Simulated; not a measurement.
# Relaxation around a Be vacancy in Be₂C

A Be vacancy in Be₂C, a crystal with space group Fm3̄m: charge state −2, in a supercell of 80 atoms. The atoms were relaxed with PBE.

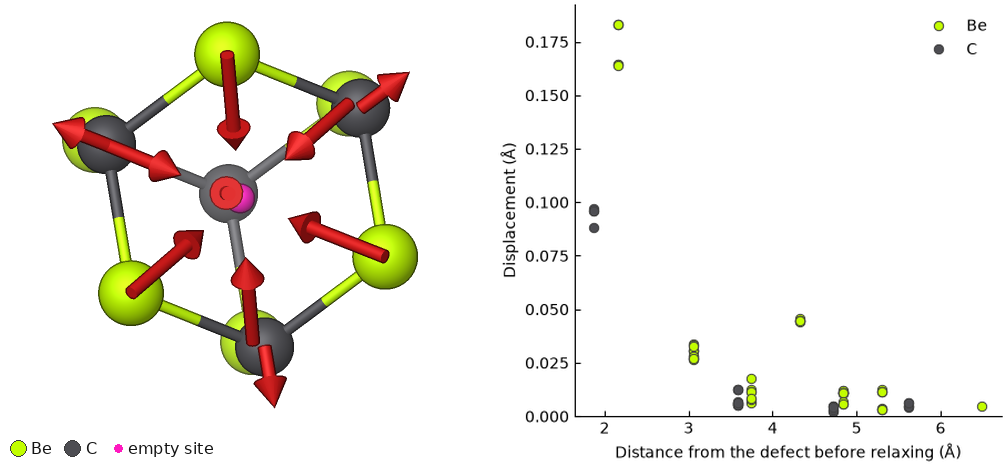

Left: the surroundings of the defect before relaxing, with arrows 8 times as long as the displacements. Right: how far each atom moves.

The nearest neighbours of the empty site are four C. Their distance from it grows from 1.87 to 1.97 Å on average. Six Be from farther out come as near as that, 1.98–2.00 Å away. The largest displacement is 0.18 Å; beyond 4.6 Å, half the shortest distance between a defect and its periodic image, no atom moves by more than 0.02 Å.

Measured cost: 46 s on 2 threads of Arm Neoverse V2, shared host (relaxation of atoms, PBE, Be53C27, 80 atoms, charge -2, k-mesh 1×1×1, cutoff 420 eV).
